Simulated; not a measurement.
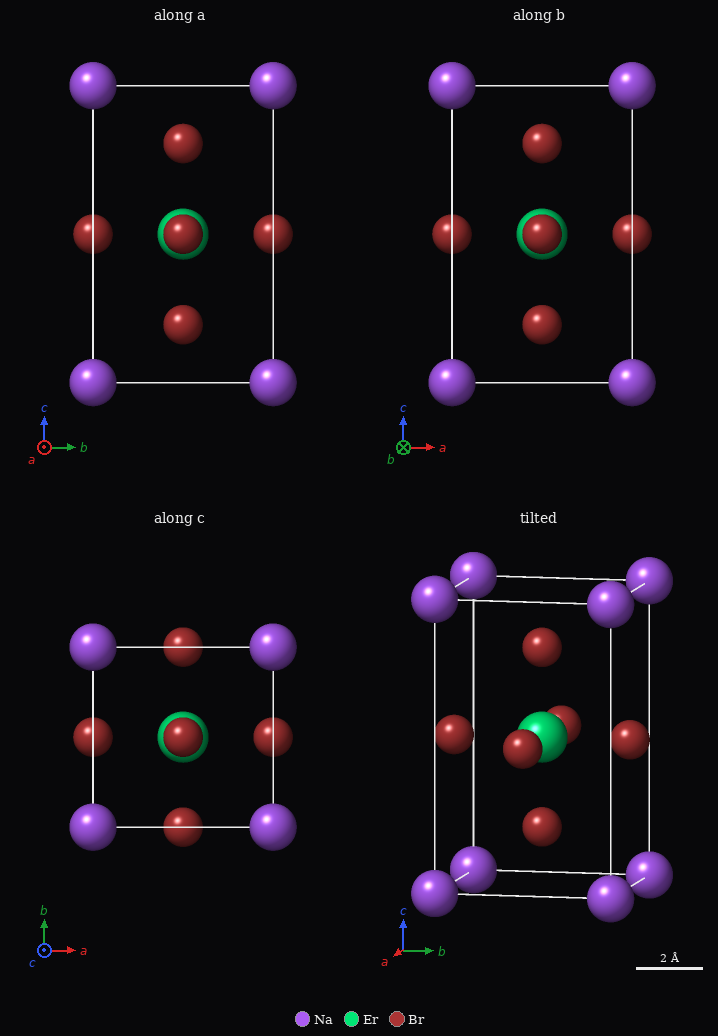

The crystal in a spheres-only representation, seen along the a axis, along the b axis, along the c axis and slightly off an axis. Thin lines show the conventional unit cell, with boundary atoms drawn in all their periodic places.

Lattice parameters: a = 5.478 Å, b = 5.478 Å, c = 9.033 Å, α = 90.00°, β = 90.00°, γ = 90.00°. Put a along x and b in the xy plane.

**Turn the picture into a POSCAR file, with free fractional coordinates to two decimals.**

```
Na Er Br
1.0
     5.478    0.000    0.000
     0.000    5.478    0.000
     0.000    0.000    9.033
Na Er Br
1 1 4
Direct
  0.00 0.00 0.00
  0.50 0.50 0.50
  0.50 0.50 0.81
  0.50 0.50 0.19
  0.50 0.00 0.50
  0.00 0.50 0.50
```

Starting structure: a structure type filled with these elements by a generator (whether the compound takes this form wasn't checked). Earlier steps of the study, as a rule a relaxation of our own, may have changed the cell and positions, so they can lie some per cent off the listed ones. It was set up as input for a calculation with the program.

Timing: the PBE single point behind this (6 atoms in its input) lasted 0.13 s of wall time on one thread of Intel Xeon at 2.5 GHz (Skylake/Cascade Lake), with a peak memory of 0.078 GiB. The host was shared with other jobs. The program was a development build.
